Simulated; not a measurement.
# MgF (doublet): PBE, BLYP, r2SCAN, B97M-V, PBE0, B3LYP, wB97M-V, B2PLYP over vertical spin and charge gaps, def2-QZVPP

How well do these functionals follow the top wave-function level for MgF (doublet) over vertical spin and charge gaps?

Computed with an electronic-structure code, Gaussian basis. Level: def2-QZVPP, all electrons in the functionals, frozen cores in the correlation of double hybrids and RPA.

Plan: PBE, BLYP, r2SCAN, B97M-V, PBE0, B3LYP, wB97M-V, B2PLYP, at charge 0, doublet; charge 0, quartet; charge 1, singlet; charge 1, triplet.

2 further runs of the same task are left out: 2 set aside as unsound or not needed.

## (1) What is computed

The geometry is a PBE0/def2-TZVP stationary point (not a proven minimum).

2 atoms, charge 0, spin multiplicity 2.

Atoms are counted from 1 here; the program's logs count them from 0.

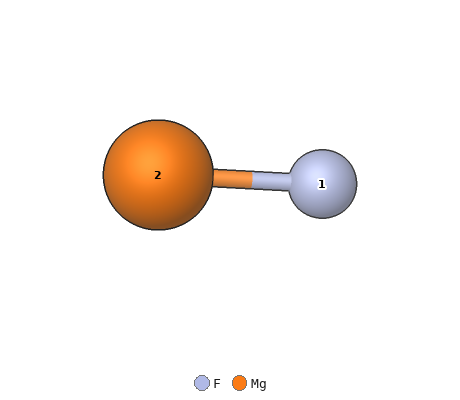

The structure; fluorine light blue, magnesium orange; atoms are numbered from 1 in the order of the file.

No dispersion term is added; B97M-V, wB97M-V hold VV10 nonlocal correlation. B3LYP takes the VWN-RPA correlation.

The geometry shown and the zero of energy belong to the point charge 0, doublet. The yardstick, UCCSD(T), and other wave-function levels (R restricted, U unrestricted, valence and pair active spaces) come from earlier runs.

## (2) PBE, charge 0, doublet

in.yaml reads:

```yaml
crystal:
  periodic: [false, false, false]
  atoms:
    - {symbol: F, position_ang: [0.000000, 0.000000, 0.000000]}
    - {symbol: Mg, position_ang: [0.000000, 0.000000, 1.763800]}
basis:
  gaussian: {orbitals: "def2-QZVPP.json"}
magnetization: {spin_polarized: true, initial_magnetization: 1}
hamiltonian: {xc: {name: PBE}}
output: {orbitals: {seedname: orbitals}}
```

The run is started by

```
$ dft run in.yaml --threads 1 --pin off --events-out ev --progress --plain --max-ram 2393MiB
```

The program printed, shortened:

```text
Functional definition: PBE
  name "PBE"
  cite "Perdew, Burke & Ernzerhof, Phys. Rev. Lett. 77, 3865 (1996) doi:10.1103/PhysRevLett.77.3865"
  parent pbe
[...]
559 factors; their error is unknown
[...]
mean field -8158.00751295 eV, -299.8012464048 hartree, gradient 7.0e-6 eV, S^2 0.750322; 0 other end points of the search recorded, 0 dependent functions left out
reference -8158.00755858 eV, -299.8012480815 hartree; 11, 10 occupied and 109, 110 virtual orbitals, 559 factors
Total energy: -8158.00755858 eV, -299.8012480815 hartree
```

It took 1.4 s on 1 thread of Intel Xeon Platinum 8488C, shared host.

From the report: ⟨S²⟩ of the determinant 0.750 (pure doublet: 0.75).

## (3) PBE, charge 0, quartet

in.yaml, as its differences from that of step 2:

```diff
@@ -7,3 +7,3 @@
   gaussian: {orbitals: "def2-QZVPP.json"}
-magnetization: {spin_polarized: true, initial_magnetization: 1}
+magnetization: {spin_polarized: true, initial_magnetization: 3}
 hamiltonian: {xc: {name: PBE}}
```

Same command.

The program printed, shortened:

```text
Functional definition: PBE
  name "PBE"
  cite "Perdew, Burke & Ernzerhof, Phys. Rev. Lett. 77, 3865 (1996) doi:10.1103/PhysRevLett.77.3865"
  parent pbe
[...]
559 factors; their error is unknown
[...]
mean field -8149.73927619 eV, -299.4973943082 hartree, gradient 6.5e-6 eV, S^2 3.751363; 12 other end points of the search recorded, 0 dependent functions left out
reference -8149.73932013 eV, -299.4973959230 hartree; 12, 9 occupied and 108, 111 virtual orbitals, 559 factors
Total energy: -8149.73932013 eV, -299.4973959230 hartree
```

Wall time 10 s (1 thread of Intel Xeon Platinum 8488C, shared host).

From the report: ⟨S²⟩ of the determinant 3.751 (pure quartet: 3.75).

From charge 0, doublet: +190.7 kcal/mol.

## (4) PBE, charge 1, singlet

in.yaml, as its differences from that of step 3:

```diff
@@ -7,3 +7,3 @@
   gaussian: {orbitals: "def2-QZVPP.json"}
-magnetization: {spin_polarized: true, initial_magnetization: 3}
+total_charge: 1
 hamiltonian: {xc: {name: PBE}}
```

Launched as before.

The program printed, shortened:

```text
Functional definition: PBE
  name "PBE"
  cite "Perdew, Burke & Ernzerhof, Phys. Rev. Lett. 77, 3865 (1996) doi:10.1103/PhysRevLett.77.3865"
  parent pbe
[...]
559 factors; their error is unknown
[...]
mean field -8150.05909924 eV, -299.5091475886 hartree, gradient 5.4e-5 eV, S^2 0.000000; 0 other end points of the search recorded, 0 dependent functions left out
reference -8150.05914359 eV, -299.5091492185 hartree; 10, 10 occupied and 110, 110 virtual orbitals, 559 factors
Total energy: -8150.05914359 eV, -299.5091492185 hartree
```

It took 0.69 s on 1 thread of Intel Xeon Platinum 8488C, shared host.

From charge 0, doublet: +183.3 kcal/mol.

## (5) PBE, charge 1, triplet

in.yaml, as its differences from that of step 4:

```diff
@@ -8,2 +8,3 @@
 total_charge: 1
+magnetization: {spin_polarized: true, initial_magnetization: 2}
 hamiltonian: {xc: {name: PBE}}
```

Launched as before.

The program printed, shortened:

```text
Functional definition: PBE
  name "PBE"
  cite "Perdew, Burke & Ernzerhof, Phys. Rev. Lett. 77, 3865 (1996) doi:10.1103/PhysRevLett.77.3865"
  parent pbe
[...]
559 factors; their error is unknown
[...]
mean field -8144.94660930 eV, -299.3212670486 hartree, gradient 3.5e-5 eV, S^2 2.001319; 7 other end points of the search recorded, 0 dependent functions left out
reference -8144.94665290 eV, -299.3212686510 hartree; 11, 9 occupied and 109, 111 virtual orbitals, 559 factors
Total energy: -8144.94665290 eV, -299.3212686510 hartree
```

Run time: 4.1 s. Hardware: 1 thread of Intel Xeon Platinum 8488C, shared host.

From the report: ⟨S²⟩ of the determinant 2.001 (pure triplet: 2.00).

From charge 0, doublet: +301.2 kcal/mol.

## (6) BLYP, charge 0, doublet

in.yaml reads:

```yaml
crystal:
  periodic: [false, false, false]
  atoms:
    - {symbol: F, position_ang: [0.000000, 0.000000, 0.000000]}
    - {symbol: Mg, position_ang: [0.000000, 0.000000, 1.763800]}
basis:
  gaussian: {orbitals: "def2-QZVPP.json"}
magnetization: {spin_polarized: true, initial_magnetization: 1}
hamiltonian: {xc: {name: BLYP}}
```

Launched as before.

The program printed, shortened:

```text
Functional definition: BLYP
  name "BLYP"
  cite "Becke, Phys. Rev. A 38, 3098 (1988) doi:10.1103/PhysRevA.38.3098"
  cite "Lee, Yang & Parr, Phys. Rev. B 37, 785 (1988) doi:10.1103/PhysRevB.37.785"
[...]
559 factors; their error is unknown
[...]
mean field -8164.06941598 eV, -300.0240172321 hartree, gradient 5.0e-5 eV, S^2 0.750246; 0 other end points of the search recorded, 0 dependent functions left out
reference -8164.06967405 eV, -300.0240267163 hartree; 11, 10 occupied and 109, 110 virtual orbitals, 559 factors
Total energy: -8164.06967405 eV, -300.0240267163 hartree
```

Run time: 1.5 s. Hardware: 1 thread of Intel Xeon Platinum 8488C, shared host.

From the report: ⟨S²⟩ of the determinant 0.750 (pure doublet: 0.75).

## (7) BLYP, charge 0, quartet

in.yaml, as its differences from that of step 6:

```diff
@@ -7,3 +7,3 @@
   gaussian: {orbitals: "def2-QZVPP.json"}
-magnetization: {spin_polarized: true, initial_magnetization: 1}
+magnetization: {spin_polarized: true, initial_magnetization: 3}
 hamiltonian: {xc: {name: BLYP}}
```

Same command.

The program printed, shortened:

```text
Functional definition: BLYP
  name "BLYP"
  cite "Becke, Phys. Rev. A 38, 3098 (1988) doi:10.1103/PhysRevA.38.3098"
  cite "Lee, Yang & Parr, Phys. Rev. B 37, 785 (1988) doi:10.1103/PhysRevB.37.785"
[...]
559 factors; their error is unknown
[...]
mean field -8155.63368796 eV, -299.7140099456 hartree, gradient 7.6e-6 eV, S^2 3.751471; 12 other end points of the search recorded, 0 dependent functions left out
reference -8155.63395850 eV, -299.7140198877 hartree; 12, 9 occupied and 108, 111 virtual orbitals, 559 factors
Total energy: -8155.63395850 eV, -299.7140198877 hartree
```

It took 14 s on 1 thread of Intel Xeon Platinum 8488C, shared host.

From the report: ⟨S²⟩ of the determinant 3.751 (pure quartet: 3.75).

From charge 0, doublet: +194.5 kcal/mol.

## (8) BLYP, charge 1, singlet

in.yaml, as its differences from that of step 7:

```diff
@@ -7,3 +7,3 @@
   gaussian: {orbitals: "def2-QZVPP.json"}
-magnetization: {spin_polarized: true, initial_magnetization: 3}
+total_charge: 1
 hamiltonian: {xc: {name: BLYP}}
```

The command is unchanged.

The program printed, shortened:

```text
Functional definition: BLYP
  name "BLYP"
  cite "Becke, Phys. Rev. A 38, 3098 (1988) doi:10.1103/PhysRevA.38.3098"
  cite "Lee, Yang & Parr, Phys. Rev. B 37, 785 (1988) doi:10.1103/PhysRevB.37.785"
[...]
559 factors; their error is unknown
[...]
mean field -8156.14882918 eV, -299.7329410361 hartree, gradient 7.2e-5 eV, S^2 0.000000; 0 other end points of the search recorded, 0 dependent functions left out
reference -8156.14909900 eV, -299.7329509519 hartree; 10, 10 occupied and 110, 110 virtual orbitals, 559 factors
Total energy: -8156.14909900 eV, -299.7329509519 hartree
```

It took 0.84 s on 1 thread of Intel Xeon Platinum 8488C, shared host.

From charge 0, doublet: +182.7 kcal/mol.

## (9) BLYP, charge 1, triplet

in.yaml, as its differences from that of step 8:

```diff
@@ -8,2 +8,3 @@
 total_charge: 1
+magnetization: {spin_polarized: true, initial_magnetization: 2}
 hamiltonian: {xc: {name: BLYP}}
```

Launched as before.

The program printed, shortened:

```text
Functional definition: BLYP
  name "BLYP"
  cite "Becke, Phys. Rev. A 38, 3098 (1988) doi:10.1103/PhysRevA.38.3098"
  cite "Lee, Yang & Parr, Phys. Rev. B 37, 785 (1988) doi:10.1103/PhysRevB.37.785"
[...]
559 factors; their error is unknown
[...]
mean field -8151.06729249 eV, -299.5461980072 hartree, gradient 3.7e-5 eV, S^2 2.001362; 7 other end points of the search recorded, 0 dependent functions left out
reference -8151.06754952 eV, -299.5462074528 hartree; 11, 9 occupied and 109, 111 virtual orbitals, 559 factors
Total energy: -8151.06754952 eV, -299.5462074528 hartree
```

Run time: 6 s. Hardware: 1 thread of Intel Xeon Platinum 8488C, shared host.

From the report: ⟨S²⟩ of the determinant 2.001 (pure triplet: 2.00).

From charge 0, doublet: +299.8 kcal/mol.

## (10) r2SCAN, charge 0, doublet

in.yaml reads:

```yaml
crystal:
  periodic: [false, false, false]
  atoms:
    - {symbol: F, position_ang: [0.000000, 0.000000, 0.000000]}
    - {symbol: Mg, position_ang: [0.000000, 0.000000, 1.763800]}
basis:
  gaussian: {orbitals: "def2-QZVPP.json"}
magnetization: {spin_polarized: true, initial_magnetization: 1}
hamiltonian: {xc: {name: r2SCAN}}
```

Same command.

The program printed, shortened:

```text
Functional definition: r2SCAN
  name "r2SCAN"
  cite "Furness, Kaplan, Ning, Perdew & Sun, J. Phys. Chem. Lett. 11, 8208 (2020) doi:10.1021/acs.jpclett.0c02405"
  cite "Furness, Kaplan, Ning, Perdew & Sun, J. Phys. Chem. Lett. 11, 9248 (2020) doi:10.1021/acs.jpclett.0c03077"
  parent r2scan
[...]
559 factors; their error is unknown
[...]
mean field -8162.09733287 eV, -299.9515445147 hartree, gradient 4.8e-5 eV, S^2 0.750632; 0 other end points of the search recorded, 0 dependent functions left out
reference -8162.09735526 eV, -299.9515453374 hartree; 11, 10 occupied and 109, 110 virtual orbitals, 559 factors
Total energy: -8162.09735526 eV, -299.9515453374 hartree
```

Wall time 2.4 s (1 thread of Intel Xeon Platinum 8488C, shared host).

From the report: ⟨S²⟩ of the determinant 0.751 (pure doublet: 0.75).

## (11) r2SCAN, charge 0, quartet

in.yaml, as its differences from that of step 10:

```diff
@@ -7,3 +7,3 @@
   gaussian: {orbitals: "def2-QZVPP.json"}
-magnetization: {spin_polarized: true, initial_magnetization: 1}
+magnetization: {spin_polarized: true, initial_magnetization: 3}
 hamiltonian: {xc: {name: r2SCAN}}
```

Launched as before.

The program printed, shortened:

```text
Functional definition: r2SCAN
  name "r2SCAN"
  cite "Furness, Kaplan, Ning, Perdew & Sun, J. Phys. Chem. Lett. 11, 8208 (2020) doi:10.1021/acs.jpclett.0c02405"
  cite "Furness, Kaplan, Ning, Perdew & Sun, J. Phys. Chem. Lett. 11, 9248 (2020) doi:10.1021/acs.jpclett.0c03077"
  parent r2scan
[...]
559 factors; their error is unknown
[...]
mean field -8154.07956730 eV, -299.6568970648 hartree, gradient 5.9e-6 eV, S^2 3.752549; 9 other end points of the search recorded, 0 dependent functions left out
reference -8154.07959277 eV, -299.6568980008 hartree; 12, 9 occupied and 108, 111 virtual orbitals, 559 factors
Total energy: -8154.07959277 eV, -299.6568980008 hartree
```

Wall time 18 s (1 thread of Intel Xeon Platinum 8488C, shared host); peak memory 0.25 GiB.

From the report: ⟨S²⟩ of the determinant 3.753 (pure quartet: 3.75).

From charge 0, doublet: +184.9 kcal/mol.

## (12) r2SCAN, charge 1, singlet

in.yaml, as its differences from that of step 11:

```diff
@@ -7,3 +7,3 @@
   gaussian: {orbitals: "def2-QZVPP.json"}
-magnetization: {spin_polarized: true, initial_magnetization: 3}
+total_charge: 1
 hamiltonian: {xc: {name: r2SCAN}}
```

The command is unchanged.

The program printed, shortened:

```text
Functional definition: r2SCAN
  name "r2SCAN"
  cite "Furness, Kaplan, Ning, Perdew & Sun, J. Phys. Chem. Lett. 11, 8208 (2020) doi:10.1021/acs.jpclett.0c02405"
  cite "Furness, Kaplan, Ning, Perdew & Sun, J. Phys. Chem. Lett. 11, 9248 (2020) doi:10.1021/acs.jpclett.0c03077"
  parent r2scan
[...]
559 factors; their error is unknown
[...]
mean field -8154.19508974 eV, -299.6611424361 hartree, gradient 5.9e-5 eV, S^2 0.000000; 0 other end points of the search recorded, 0 dependent functions left out
reference -8154.19510340 eV, -299.6611429379 hartree; 10, 10 occupied and 110, 110 virtual orbitals, 559 factors
Total energy: -8154.19510340 eV, -299.6611429379 hartree
```

It took 1.2 s on 1 thread of Intel Xeon Platinum 8488C, shared host.

From charge 0, doublet: +182.2 kcal/mol.

## (13) r2SCAN, charge 1, triplet

in.yaml, as its differences from that of step 12:

```diff
@@ -8,2 +8,3 @@
 total_charge: 1
+magnetization: {spin_polarized: true, initial_magnetization: 2}
 hamiltonian: {xc: {name: r2SCAN}}
```

The command is unchanged.

The program printed, shortened:

```text
Functional definition: r2SCAN
  name "r2SCAN"
  cite "Furness, Kaplan, Ning, Perdew & Sun, J. Phys. Chem. Lett. 11, 8208 (2020) doi:10.1021/acs.jpclett.0c02405"
  cite "Furness, Kaplan, Ning, Perdew & Sun, J. Phys. Chem. Lett. 11, 9248 (2020) doi:10.1021/acs.jpclett.0c03077"
  parent r2scan
[...]
559 factors; their error is unknown
[...]
mean field -8149.27520962 eV, -299.4803401764 hartree, gradient 1.2e-5 eV, S^2 2.002471; 1 other end points of the search recorded, 0 dependent functions left out
reference -8149.27522336 eV, -299.4803406814 hartree; 11, 9 occupied and 109, 111 virtual orbitals, 559 factors
Total energy: -8149.27522336 eV, -299.4803406814 hartree
```

It took 4 s on 1 thread of Intel Xeon Platinum 8488C, shared host.

From the report: ⟨S²⟩ of the determinant 2.002 (pure triplet: 2.00).

From charge 0, doublet: +295.7 kcal/mol.

[end of part 1 of 3]
